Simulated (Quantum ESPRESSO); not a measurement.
# The O K absorption edge of SrIrO₃

SrIrO₃ in the orthorhombic space group Pnma, a = 5.689 Å, b = 7.944 Å and c = 5.642 Å. The nearest neighbours of the O atom in question are two Ir at 2.06 Å. The O K edge was computed with LDA in Quantum ESPRESSO's XSpectra, from dipole transitions into the empty bands. One of the 20 atoms of the repeated cell carries a core hole, and the excited electron sits in the lowest empty state. The lines are broadened by a Lorentzian of 0.4 eV half width that widens to 1.75 eV at 25 eV.

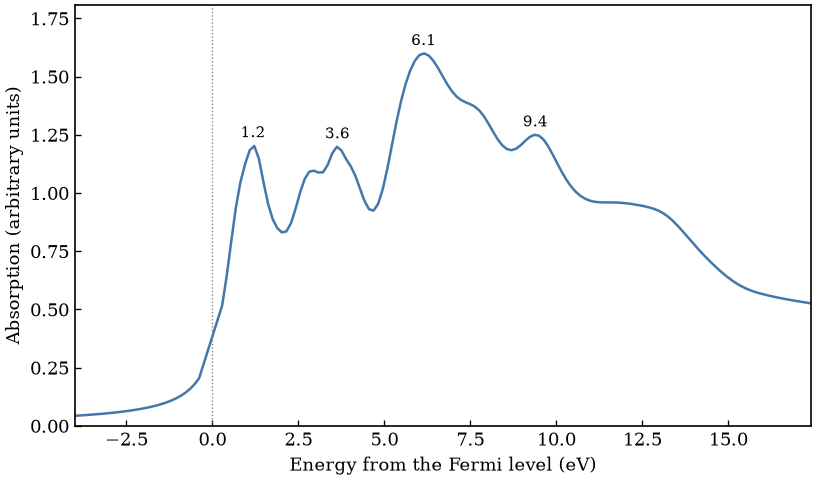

A K edge shows transitions from the 1s level into empty p states on the absorbing atom. The curve peaks 6.1 eV above the Fermi level; further maxima stand at 1.2 eV, 3.6 eV and 9.4 eV (75 %, 75 % and 78 % of its height). It climbs through half its greatest height at 0.6 eV. The holes repeat every 5.6 Å, close enough that they may still act on each other. At the upper end the intensity may be too low, as the partial waves used there are incomplete. The crystal has two inequivalent O sites; this is the curve of one of them, while a measurement adds them all. The cell comes from a calculation, not from diffraction.

What the underlying runs cost (LDA, SrIrO3, 20 atoms, cutoff 50 Ry), all on 4 MPI ranks of Arm Neoverse V1, shared host:

| program | run | k-mesh | core hole | wall time |
| --- | --- | --- | --- | --- |
| Quantum ESPRESSO's pw.x | SCF | 5×4×5 | – | 5.2 min |
| Quantum ESPRESSO's pw.x | SCF | 5×5×3 | XCH | 9.5 min |
| Quantum ESPRESSO's xspectra.x | absorption spectrum | 5×5×4 | XCH | 9.6 min |

Each time is that of one step. Some steps read the files of earlier runs, which need not all be listed here.

[This study's Quantum ESPRESSO runs used version 7.5.]
